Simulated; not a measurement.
**TmMg: density, localisation and related maps**

```
CELL_PARAMETERS angstrom
3.67247 0.00000 0.00000
0.00000 3.67247 0.00000
0.00000 0.00000 3.67247
ATOMIC_POSITIONS crystal
Tm 0.50000 0.50000 0.50000
Mg 0.00000 0.00000 0.00000
```

Space group Pm-3m; computed pressure about 6 GPa in this cell; the SCF solution may not be the lowest one; no Hubbard U on the f states and no spin–orbit coupling; the program warned that a lower state may break the symmetry and an open shell was started evenly filled; spin-polarised.

Level of theory: Kohn-Sham DFT of a periodic cell, PBE, built-in PAW.

Core electrons are frozen (PAW), and the valence fields are smoothed inside the atomic spheres.

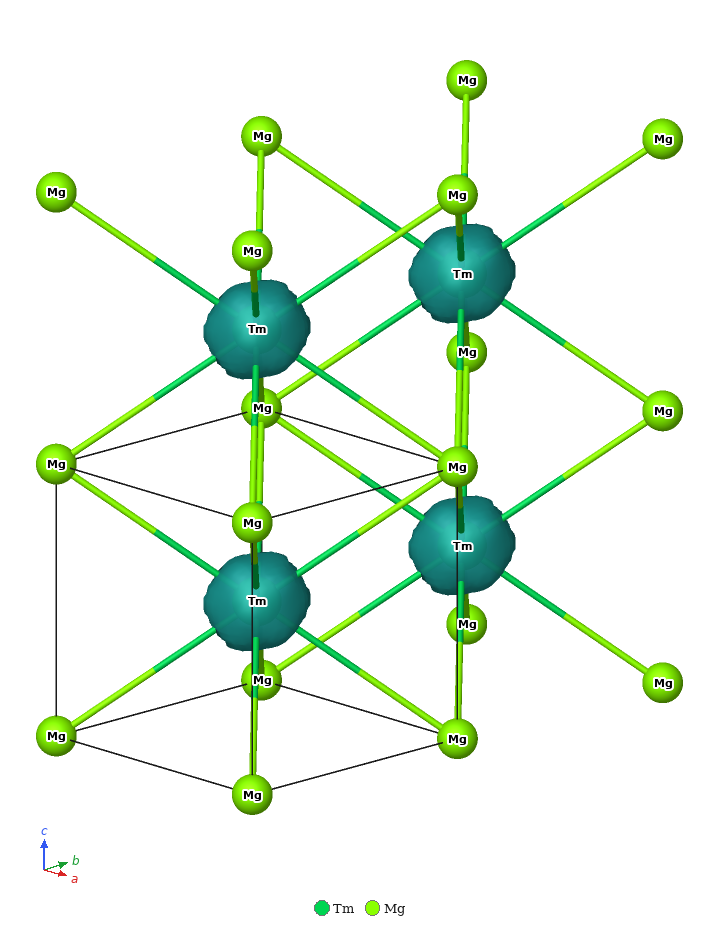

Figure 1. Isosurfaces of the spin density (up minus down) at +0.2 (teal) and −0.2 e/Å³ (pink), seen at an oblique angle. Sticks mark near contacts.

Q: Where is the spin, and how is it ordered?

A: The spin density sits on Tm: +1.3 μB in one cell of 2 atoms: parallel moments, as they must be, since the calculation's own cell holds one magnetic site. The cell of the calculation (2 atoms) carries 1.3 μB of net spin moment. Only one sign reaches the isovalue.

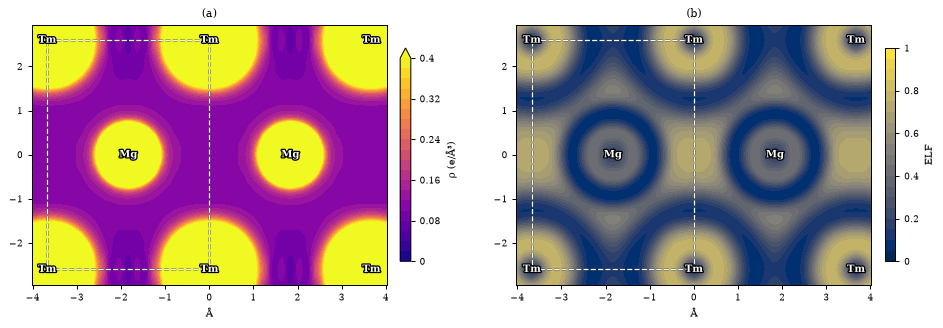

Figure 2. (a) valence pseudo-density; (b) electron localisation function on the (110) plane of the conventional cell.

Q: Interpret the plot.

A:
- Atoms in the plane: Tm and Mg.
- Tm–Mg (3.18 Å): the density is about 0.12 e/Å³ at the midpoint; the ELF is about 0.20 at the midpoint: no localised pair shows between them.
- Between the atoms the lowest density in this plane is 0.06 e/Å³.
- The features right at Tm lie inside the PAW spheres, where the map follows smoothed inner orbitals and isn't to be read closely.

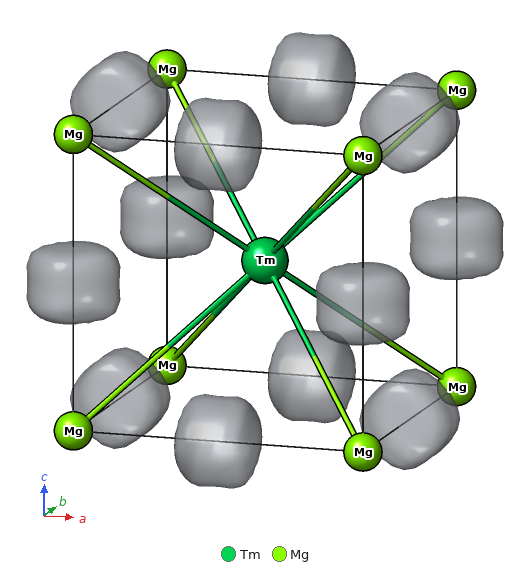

Figure 3. Isosurface of the ELF at 0.65 (grey), seen slightly off an axis. Core shells and regions of very low density are left out. Sticks mark near contacts.

Q: Where are the electrons localised?

A: The ELF exceeds this value in three pockets between the atoms, centred on no nucleus (multi-centre or interstitial), counted in one cell of 2 atoms. Regions shared between cells count once.

Time and hardware: the PBE single point behind this (2 atoms in its input) needed 14 s of wall time on 2 threads of Arm Neoverse V1, with a peak memory of 0.33 GiB. The command was `dft run input.yaml --threads 2 --pin off --max-ram 5120MiB --backend cpu --events-out ev --progress --plain --runs-dir out`. The host was shared, so the time is rough. The program was a development build.
